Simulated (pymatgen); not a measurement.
# Be₃P₂: X-ray and neutron lines compared

Be₃P₂ (space group Pn3̄m, No. 224); a = 5.078 Å (computed by DFT). The two patterns below are simulations from the same structure, for X-rays of 0.3542 Å and neutrons of 1.225 Å (without magnetic scattering). The axis Q = 4π sin θ/λ doesn’t depend on the wavelength, so lines of the same planes stand at the same place.

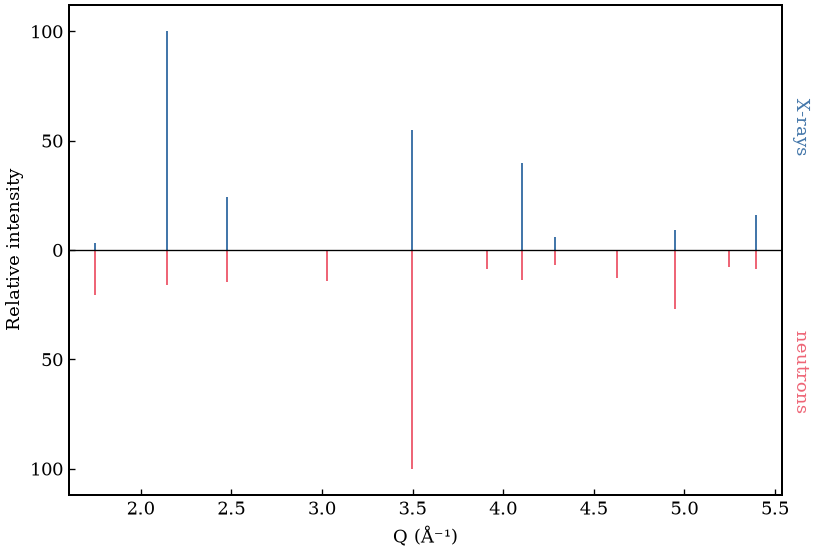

In the range that both cover, (111) (d = 2.932 Å) is the strongest line with X-rays and (220) (d = 1.796 Å) with neutrons. (220) goes from 55 % with X-rays to 100 % with neutrons. (111) goes from 100 % with X-rays to 16 % with neutrons. X-rays scatter from electrons, so P with 15 of them outweighs Be with 4, and the atoms' scattering falls off towards high Q. Neutrons scatter from nuclei, without such a fall-off, and with scattering lengths that have nothing to do with the number of electrons: 5.1 fm for P and 7.8 fm for Be. The X-ray pattern was computed with B factors of 0.8 to 1.1 Å², the neutron pattern with the atoms at rest. Both patterns are scaled to their strongest line in the range shown; lines under about 1 % are missing. The run says nothing on whether this crystal structure is the stable one.

What the underlying runs cost (pymatgen, Be3P2), all on 1 thread of Arm Neoverse V1, shared host:

| run | wall time |
| --- | --- |
| X-ray powder pattern | 1.6 s |
| neutron powder pattern | 1.6 s |
